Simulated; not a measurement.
# The valence band of Ce as photoemission sees it, part 4 of 5

Wanted: projected DOS of Ce, weighted into photoemission and X-ray emission spectra, at several levels of theory.

DFT, PBE, plane-wave PAW, default files, scalar-relativistic (the session's first sound run).

So far. Step 2 (Self-consistent run, DOS and bands): At this lattice the functional leaves a pressure of -4.9 GPa, which narrows the bands against the functional's own equilibrium. At the Fermi level the DOS is 4.53 states/eV a cell, and on the broadened curves Ce 4f holds 66 % of the total there. Step 3 (With spin–orbit coupling): Of the bands kept, 3 cross the Fermi level on this path (spinor bands, one electron each).

In doubt: a part-filled 4f shell, where there is one, can sit in one of many states, so energies may not be the lowest and differences between runs may mislead; derivatives with an open 4f shell can jump between states, which bears on forces and vibrations.

**7. Another Hubbard U: Ce 2 eV**

This step: DFT, PBE+U, plane-wave PAW, default files, scalar-relativistic.

U isn't known exactly, so another value shows how far the peaks follow it.

Contents of input.yaml:

```yaml
crystal:
  lattice:
    - [0.0, 2.5806, 2.5806]
    - [2.5806, 0.0, 2.5806]
    - [2.5806, 2.5806, 0.0]
  atoms:
    - { symbol: Ce, position: [0.0, 0.0, 0.0], spin: 1.0 }
magnetization:
  spin_polarized: true
kpoints:
  mp_grid: { grid: [14, 14, 14] }
  band_path:
    path:
      - [[0.0, 0.0, 0.0], [0.5, 0.0, 0.5], [0.625, 0.25, 0.625]]
      - [[0.375, 0.375, 0.75], [0.0, 0.0, 0.0], [0.5, 0.5, 0.5], [0.5, 0.25, 0.75], [0.5, 0.0, 0.5]]
    npoints: 15
scf:
  occupations: { method: fermi_dirac, width: 0.05 }
  n_extra_bands: 8
hamiltonian:
  xc: pbe
  pseudopotentials: { kind: paw }
  hubbard: [{ species: Ce, l: f, u_eff: 2.0 }]
output:
  forces: true
  stress: true
  dos:
    projected: true
    de: 0.05
    e_range: [-28, 12]
    nscf_kmesh: { grid: [24, 24, 24] }
  fatbands: true
```

On the command line:

```
$ dft run input.yaml --threads 2 --pin off --max-ram 4096MiB --backend cpu --events-out ev --progress --plain --runs-dir out
```

Numbers of over 12 decimals in the logs are rounded to 6 here.

Output:

```text
[...]
Crystal: 1 atoms, lattice volume = 34.371 Å³
Basis set: ecut = 420 eV, 645 PW (Γ), exchange–correlation on 50×50×50 points (8 copies of the dense FFT grid, shifted against one another)
Bands: 18, of which v1, the nominal top of the filled ones, is band 6 counted from 1 (5 counted from 0)
Symmetry: 48 space group operations
[...]
k-points: 104 of 2744
[...]
SCF iter   1: F=—  HF=-6576.313154 eV  |F-HF|=—  |Δ(HF+E_count)|=         —  Δρ=1.01e-1 (↑5.05e-2 ↓1.01e-1)  dr2=3.30e0  dr2_m=3.40e-1  M=0.900 μB ∫|m|=0.900 μB  β_m=0.30  ethr=3.10e-3  ⟨swp⟩=5.4  Hψ=18184  notcnv=0  defer=130
[...]
SCF iter   6: F=—  HF=-6574.946410 eV  |F-HF|=—  |Δ(HF+E_count)|=   1.54e-3  Δρ=8.31e-4 (↑8.31e-4 ↓2.82e-4)  dr2=2.41e-4  dr2_m=6.61e-5  M=1.209 μB ∫|m|=1.209 μB  β_m=0.96  ethr=1.93e-6  ⟨swp⟩=2.0  Hψ=6911  notcnv=0
Bands: 14, of which v1, the nominal top of the filled ones, is band 6 counted from 1 (5 counted from 0)
Symmetry: 8 space group operations
k-points: 376 of 2744
[...]
SCF iter   1: F=—  HF=-6574.954482 eV  |F-HF|=—  |Δ(HF+E_count)|=         —  Δρ=2.15e-2 (↑2.15e-2 ↓1.07e-3)  dr2=3.09e-2  dr2_m=3.97e-2  M=1.206 μB ∫|m|=1.211 μB  ethr=8.33e-6  ⟨swp⟩=7.9  Hψ=68424  notcnv=0  defer=1
[...]
SCF iter  14: F=-6574.961020 eV  HF=-6574.961020 eV  |F-HF|=3.08e-9  |Δ(HF+E_count)|=   8.09e-9  Δρ=3.50e-6 (↑3.50e-6 ↓8.96e-7)  dr2=6.10e-9  dr2_m=5.75e-10  M=1.228 μB ∫|m|=1.240 μB  ethr=6.43e-11  ⟨swp⟩=2.1  Hψ=31507  notcnv=0
SCF 1 converged in 14 iterations: F = -6574.961020 eV  dr2 = 6.10e-9
[...]
SCF converged after 20 iterations (6 of them in the search for the orbital order of the open f shells)
Magnetization: 1.2277 μB (6.6138 up, 5.3862 down)
Absolute magnetization: 1.2313 μB (∫|ρ↑−ρ↓|, with the PAW one-centre terms)
[...]
Per-site moments (μB) at R_I (Å): [(1.111985, 1.505427)]
Free energy (F): -6574.961020 eV
[...]
Internal energy: -6574.947229 eV  (E = F + TS)
E sigma→0 (E₀):  -6574.954125 eV
Entropy (-TS):   -0.013791 eV (-13.791 meV/atom)
Fermi energy:    12.387075 eV
[...]
--- Stress (GPa, compression-positive) ---
        0.864428       0.000162       0.000000
       -0.000162       0.864428       0.000000
        0.000000       0.000000       0.290574
  P = ⅓ Tr σ = 0.6731 GPa (6.731 kbar)
--- Band table (eV; the first three rows and the last of 752) ---
  k-point 0 ↑: bands = [... 2 lower, -4.4874, -4.4872, 8.8073, 11.3559, 13.5247, 13.6431, 13.6431, 13.7250, ... 4 higher]
  k-point 1 ↑: bands = [... 2 lower, -4.4969, -4.4967, 8.9694, 11.3418, 13.4769, 13.5396, 13.6113, 13.6297, ... 4 higher]
  k-point 2 ↑: bands = [... 2 lower, -4.5233, -4.5229, 9.4062, 11.3135, 13.1856, 13.5105, 13.5731, 13.6019, ... 4 higher]
  k-point 375 ↓: bands = [... 2 lower, -4.6016, -4.6016, 10.3030, 10.9755, 14.2062, 14.2195, 14.2195, 14.3840, ... 4 higher]
Occupation matrices written to <dir>
```

It took 59 s on 2 threads of Arm Neoverse V2, shared host; peak memory 1.3 GiB; 1.9 min of CPU time.

This step gave:

| Property | Result |
| --- | --- |
| free energy | -6574.9610 eV |
| energy at zero smearing | -6574.9541 eV |
| smearing term TS | 0.01379 eV |
| Fermi energy | 12.39 eV |
| magnetization | 1.228 μB |
| absolute magnetization | 1.231 μB |
| site moments | 1.112 μB |
| symmetry operations | 8 |
| pressure | 0.6731 GPa |
| share of occupied states in no projected shell | 0.0011 of the occupied states in the window |
| DOS at the Fermi level | 1.791 states/eV/cell |

The electronic bands at the labelled points (eV, zero at the Fermi level; # counts the bands kept):

```tsv
point	up #1	up #2	up #3	up #4	down #1	down #2	down #3	down #4
Γ	-3.58	-1.03	1.14	1.26	-3.28	1.58	1.59	1.73
X	-2.27	-1.67	-0.86	1.26	-2.03	-1.30	1.83	1.84
U	-1.56	-0.92	-0.51	1.12	-1.28	-0.20	1.57	1.77
jump to K	-1.53	-0.90	-0.51	1.10	-1.35	-0.28	1.55	1.69
Γ	-3.58	-1.03	1.14	1.26	-3.28	1.58	1.59	1.73
L	-2.01	-0.91	0.93	1.14	-1.70	1.35	1.42	1.47
W	-1.03	-0.91	0.25	0.29	-0.82	0.53	0.61	1.39
X	-2.27	-1.67	-0.86	1.26	-2.03	-1.30	1.83	1.84
```

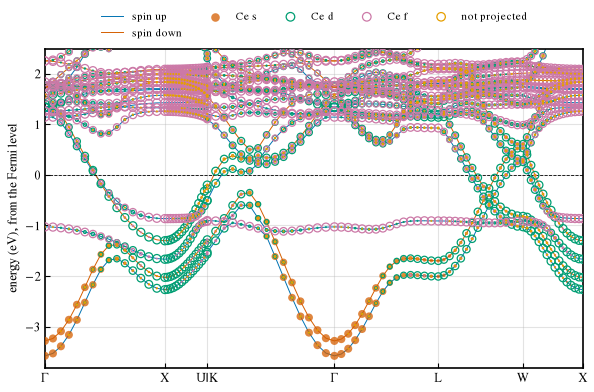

Electronic bands along the path; the two colours are the two spins; dots are coloured as in the legend, and their area grows with the weight.

The DOS has structure finer than the step of the table below, so its rows give means over 1 eV, whole bins alone (the curve runs from -19.8 to 1.43 eV). Peaks (eV: height): total -17.7: 4.17, -17.1: 5.41, -0.9: 4.64, 1.3: 10.5; Ce 5d -1.1: 1.60, 0.0: 1.44, 1.2: 1.61; Ce 4f -0.9: 2.99, 1.3: 9.05; Ce 6s -17.6: 0.0752, -1.6: 0.389, 0.8: 0.164; Ce 6p* -1.1: 0.0484, 0.0: 0.0619, 1.3: 0.0994.

* holds the states left over by the projection beside any projected weight of its own. DOS against E, zero at the Fermi level; means over each step; values in states/eV/cell:

```tsv
E (eV)	total	Ce 5d	Ce 4f	Ce 6s	Ce 6p*	Ce 5p
-19	0	0	0	0	0	0
-18	1.96	0.0486	9.6e-4	0.0350	0	1.87
-17	3.98	0.0481	0.00199	0.0182	0	3.92
-16	0.0564	1.1e-4	1.2e-5	2.2e-5	0	0.0563
-15	0	0	0	0	0	0
-14	0	0	0	0	0	0
-13	0	0	0	0	0	0
-12	0	0	0	0	0	0
-11	0	0	0	0	0	0
-10	0	0	0	0	0	0
-9	0	0	0	0	0	0
-8	0	0	0	0	0	0
-7	0	0	0	0	0	0
-6	0	0	0	0	0	0
-5	0	0	0	0	0	0
-4	6.3e-4	0	0	6.3e-4	3.6e-6	0
-3	0.0643	0.00149	2.7e-5	0.0611	0.00170	0
-2	0.622	0.362	0.0163	0.231	0.0136	0
-1	2.56	1.32	0.959	0.242	0.0382	0
0	1.59	1.24	0.249	0.0590	0.0501	0
```

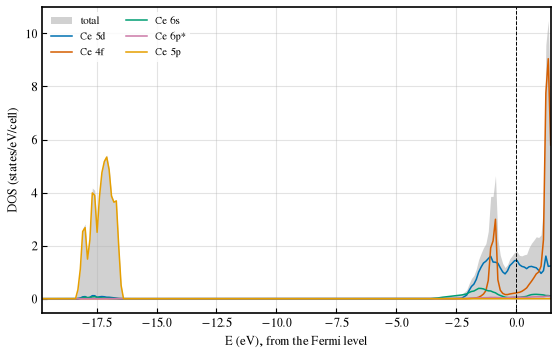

DOS, plotted against E.

Maxima picked by a test of local sharpness, so broad peaks and shoulders can be missing; peaks within 0.45 eV of a curve's cut are left out. Valence peaks, by row:

```tsv
photon energy (eV)	binding energy (eV)	height (% of the maximum within 13 eV)	main shell	its share (%)
21.2	1.05	100	Ce 5d	92.52
21.2	0.25	76.9	Ce 5d	98.39
40.8	17.2	105.2	Ce 5p	98.74
40.8	0.95	100	Ce 4f	59.26
1487	17.2	196.3	Ce 5p	99.3
1487	0.95	100	Ce 4f	60.04
2150	17.2	324.5	Ce 5p	99.44
2150	0.95	100	Ce 5d	48.3
5415	17.2	953.8	Ce 5p	99.68
5415	1	100	Ce 5d	64.52
5415	0.3	60.83	Ce 5d	87.1
```

Spectra as before, but with a recipe of its own (widths, and in some runs the light), which changes peak heights and what is resolved: Gaussian 0.3 eV, Lorentzian 0.1 eV plus 0.05 times the binding energy, linear light, analyser at 30°, Fermi edge at 300 K; some photon energies differ too.

Side by side:

```tsv
quantity	this run	base run	difference
DOS at the Fermi level (states/eV/cell)	1.7907	4.5272	-2.74
```

**8. Other settings**

This step: DFT, PBE, plane-wave PAW, default files, with spin-orbit coupling; changed: scf.mixing.preconditioner = "ldos", hamiltonian.pseudopotentials = {"kind": "paw_fr"}, magnetization = {"noncollinear": true, "spin_orbit": true}.

Other settings are tried.

Contents of input.yaml:

```yaml
crystal:
  lattice:
    - [0.0, 2.5806, 2.5806]
    - [2.5806, 0.0, 2.5806]
    - [2.5806, 2.5806, 0.0]
  atoms:
    - { symbol: Ce, position: [0.0, 0.0, 0.0], spin: 1.0, spin_axis: [0, 0, 1] }
magnetization:
  noncollinear: true
  spin_orbit: true
kpoints:
  mp_grid: { grid: [14, 14, 14] }
scf:
  occupations: { method: fermi_dirac, width: 0.05 }
  n_extra_bands: 8
  mixing: { preconditioner: ldos }
hamiltonian:
  xc: pbe
  pseudopotentials: { kind: paw_fr }
output:
  forces: true
  stress: true
  dos:
    projected: true
    de: 0.05
    e_range: [-28, 12]
    nscf_kmesh: { grid: [24, 24, 24] }
```

Output:

```text
Warning: output.stress: scf.convergence.dr2_threshold = 1e-7 eV (the SCF's general default) is looser than the 1e-10 eV advised for a printed stress (1e-10 eV for each atom of the cell: 1). What an SCF threshold leaves in a stress goes as its square root, and in the free energy as the threshold itself, and one threshold admits the most on a small cell: [figures from the program's tests cut] Set scf.convergence.dr2_threshold to 1e-10 eV or tighter. The threshold is an SCF's pass mark: one that does not reach it within its budget of iterations ends unconverged, or closes short of it on a stop that the run arms, and scf.convergence.dr2_threshold's page says what that costs each kind of run
Ce: projections on atomic orbitals take those of the free atom [Kr 4d10] 4f1 5s2 5p6 5d1 6s2, of charge +0.00 (hamiltonian.pseudopotentials.projection_atoms); the dataset's partial waves leave at most 7.5e-7 of an orbital's norm unspanned inside its sphere
scf.n_extra_bands = 8 over 12 filled bands (N_el = 12.0): the run solves 20 bands
Engine: dft, aarch64-unknown-linux-gnu
Pseudopotentials: kind: paw_fr
Pseudopotential: Ce, paw_fr, valence charge 12, recommended cutoff 420 eV (normal), Ce.paw#standard-fr
Functional definition: PBE
  parameter kappa = 0.804
  parameter beta = 0.066725
  exchange = pbe_x(kappa = kappa, mu = beta*pi^2/3)
  correlation = pbe_c(beta = beta)
Crystal: 1 atoms, lattice volume = 34.371 Å³
Basis set: ecut = 420 eV, 645 PW (Γ), exchange–correlation on 50×50×50 points (8 copies of the dense FFT grid, shifted against one another)
Bands: 20, of which v1, the nominal top of the filled ones, is band 12 counted from 1 (11 counted from 0)
Symmetry: 8 space group operations + 8 with time reversal
Magnetic group: BNS 139.537 (UNI 1197), of the structure as read, at distance tolerance 3.3e-5 Å
k-points: 244 of 2744 (time reversal used)
Projection manifold: j_resolved (fully-relativistic pseudo-atomic orbitals)
Non-local potential: Ce, projectors of the file, l = 0: 3, l = 1: 4, l = 2: 4, l = 3: 6
PAW form: soft (Blöchl's): semilocal exchange-correlation on the pseudo side does not see the compensation charge
PAW one-centre angular grid: Ce, 590 points (default); XC on 64 Gauss nodes
Initial density: superposition of atomic densities (chi_scale 0.1, normalization cell)
Starting moments: Σ|m| = 1 μB on 1 of 1 site
Initial wavefunctions: pseudopotential atomic-orbital guess
Functional: x = pbe(κ = 0.804, μ = 0.219515), c = pbe(β = 0.066725)
spin=Noncollinear: LDOS preconditioning applied to the charge; magnetization (m_x, m_y, m_z) channels mix plain (no charge-response kernel on spin).
SCF iter   1: F=—  HF=-6584.901585 eV  |F-HF|=—  |Δ(HF+E_count)|=         —  Δρ=2.26e-1  dr2=1.14e1  dr2_m=1.73e-1  ethr=3.10e-3  |M|=2.62e-1 ∫|m|=2.64e-1 μB  |m|>n=0.0e0 m-floor=0.0e0 τ_xc=0.0e0 mc-row=0.0e0  β_m=0.30  ⟨swp⟩=5.0  Hψ=30075  notcnv=0  defer=35
[...]
SCF iter  10: F=—  HF=-6581.324597 eV  |F-HF|=—  |Δ(HF+E_count)|=   3.35e-3  Δρ=6.35e-3  dr2=4.97e-3  dr2_m=3.18e-3  ethr=2.89e-4  |M|=3.57e-1 ∫|m|=3.57e-1 μB  |m|>n=0.0e0 m-floor=0.0e0 τ_xc=7.3e-4 mc-row=0.0e0  β_m=0.30  ⟨swp⟩=4.4  Hψ=8150  notcnv=0  defer=165
[...]
spin-set hold released at iteration 10 (site moments contracting): the magnetisation degrees of freedom join the quasi-Newton model from the next iteration; the mixer history was flushed
[...]
SCF iter  19: F=-6581.331028 eV  HF=-6581.332874 eV  |F-HF|=1.85e-3  |Δ(HF+E_count)|=   1.39e-4  Δρ=2.55e-3  dr2=2.06e-3  dr2_m=1.25e-4  ethr=5.69e-9  |M|=7.72e-1 ∫|m|=7.73e-1 μB  |m|>n=0.0e0 m-floor=0.0e0 τ_xc=2.0e-3 mc-row=0.0e0  β_m=0.99  ⟨swp⟩=13.0  Hψ=35024  notcnv=0  defer=44  recentre
SCF iter  20: F=-6581.333012 eV  HF=-6581.333013 eV  |F-HF|=1.55e-6  |Δ(HF+E_count)|=   1.39e-4  Δρ=9.17e-4  dr2=1.64e-5  dr2_m=6.64e-5  ethr=5.69e-9  |M|=6.22e-1 ∫|m|=6.23e-1 μB  |m|>n=0.0e0 m-floor=0.0e0 τ_xc=1.1e-3 mc-row=0.0e0  β_m=0.90  ⟨swp⟩=12.4  Hψ=34138  notcnv=0  defer=18
SCF iter  21: F=-6581.333094 eV  HF=-6581.333095 eV  |F-HF|=1.91e-6  |Δ(HF+E_count)|=   8.20e-5  Δρ=2.25e-4  dr2=3.06e-6  dr2_m=4.21e-6  ethr=5.69e-9  |M|=6.67e-1 ∫|m|=6.68e-1 μB  |m|>n=0.0e0 m-floor=0.0e0 τ_xc=1.3e-3 mc-row=0.0e0  β_m=0.79  ⟨swp⟩=9.0  Hψ=23639  notcnv=0  defer=3
SCF iter  22: F=-6581.333102 eV  HF=-6581.333101 eV  |F-HF|=8.69e-7  |Δ(HF+E_count)|=   5.69e-6  Δρ=1.12e-4  dr2=2.37e-7  dr2_m=1.31e-6  ethr=5.69e-9  |M|=6.90e-1 ∫|m|=6.91e-1 μB  |m|>n=0.0e0 m-floor=0.0e0 τ_xc=1.4e-3 mc-row=0.0e0  β_m=0.90  ⟨swp⟩=7.4  Hψ=20293  notcnv=0  defer=1
SCF iter  23: F=-6581.333104 eV  HF=-6581.333104 eV  |F-HF|=3.60e-7  |Δ(HF+E_count)|=   2.74e-6  Δρ=3.16e-5  dr2=3.02e-8  dr2_m=1.78e-7  ethr=8.33e-10  |M|=6.86e-1 ∫|m|=6.87e-1 μB  |m|>n=0.0e0 m-floor=0.0e0 τ_xc=1.4e-3 mc-row=0.0e0  β_m=0.95  ⟨swp⟩=13.1  Hψ=51832  notcnv=0
SCF iter  24: F=-6581.333105 eV  HF=-6581.333105 eV  |F-HF|=8.51e-8  |Δ(HF+E_count)|=   1.27e-6  Δρ=2.77e-5  dr2=1.99e-9  dr2_m=7.24e-8  ethr=2.51e-10  |M|=6.89e-1 ∫|m|=6.90e-1 μB  |m|>n=0.0e0 m-floor=0.0e0 τ_xc=1.3e-3 mc-row=0.0e0  β_m=0.97  ⟨swp⟩=7.3  Hψ=25578  notcnv=0
SCF iter  25: F=-6581.333106 eV  HF=-6581.333106 eV  |F-HF|=1.42e-9  |Δ(HF+E_count)|=   3.92e-7  Δρ=8.66e-6  dr2=1.67e-8  dr2_m=6.82e-9  ethr=1.66e-11  |M|=6.86e-1 ∫|m|=6.87e-1 μB  |m|>n=0.0e0 m-floor=0.0e0 τ_xc=1.3e-3 mc-row=0.0e0  β_m=0.99  ⟨swp⟩=7.1  Hψ=24165  notcnv=0
SCF iter  26: F=-6581.333106 eV  HF=-6581.333106 eV  |F-HF|=3.06e-10  |Δ(HF+E_count)|=   5.51e-8  Δρ=8.08e-6  dr2=3.90e-9  dr2_m=5.28e-9  ethr=1.66e-11  |M|=6.87e-1 ∫|m|=6.88e-1 μB  |m|>n=0.0e0 m-floor=0.0e0 τ_xc=1.3e-3 mc-row=0.0e0  β_m=0.99  ⟨swp⟩=5.6  Hψ=20240  notcnv=0
SCF iter  27: F=-6581.333106 eV  HF=-6581.333106 eV  |F-HF|=2.65e-9  |Δ(HF+E_count)|=   1.40e-8  Δρ=3.66e-6  dr2=3.89e-9  dr2_m=1.08e-9  ethr=1.66e-11  |M|=6.86e-1 ∫|m|=6.87e-1 μB  |m|>n=0.0e0 m-floor=0.0e0 τ_xc=1.3e-3 mc-row=0.0e0  β_m=1.00  ⟨swp⟩=5.2  Hψ=19778  notcnv=0
SCF iter  28: F=-6581.333106 eV  HF=-6581.333106 eV  |F-HF|=1.09e-10  |Δ(HF+E_count)|=   3.58e-9  Δρ=1.67e-6  dr2=1.51e-10  dr2_m=2.27e-10  ethr=1.66e-11  |M|=6.87e-1 ∫|m|=6.88e-1 μB  |m|>n=0.0e0 m-floor=0.0e0 τ_xc=1.3e-3 mc-row=0.0e0  ⟨swp⟩=4.0  Hψ=15140  notcnv=0
at 2 of the mixer's solves, the last at iteration 16, it left a direction of its history that read negative out of its fit and stepped the other way along it
SCF 1 converged in 28 iterations: F = -6581.333106 eV  dr2 = 1.51e-10
[...]
NSCF: frozen V_eff on 1063 k-points
```

It took 2.4 min on 2 threads; peak memory 0.86 GiB.

The run was cut off at the time limit after its SCF cycle had converged; no result of it is taken.

(Continued in part 5 of 5.)

[Logs are printed without paths, hosts, clocks, repeated set-up lines and the standing remarks that a program may print on its own settings, such as how far it seeks lower states.]

[Hosts, paths, dates, database ids (printed as entryN), source tags and the programs' standing remarks are cut or masked in the printed files.]

[Maps of the electrostatic potential energy from the program leave out the sawtooth potential of an applied field or a dipole correction, so their vacuum need not be flat; work functions include it.]

[Peak lists hold at most the 14 tallest peaks of each spectrum; further lines can be left out.]
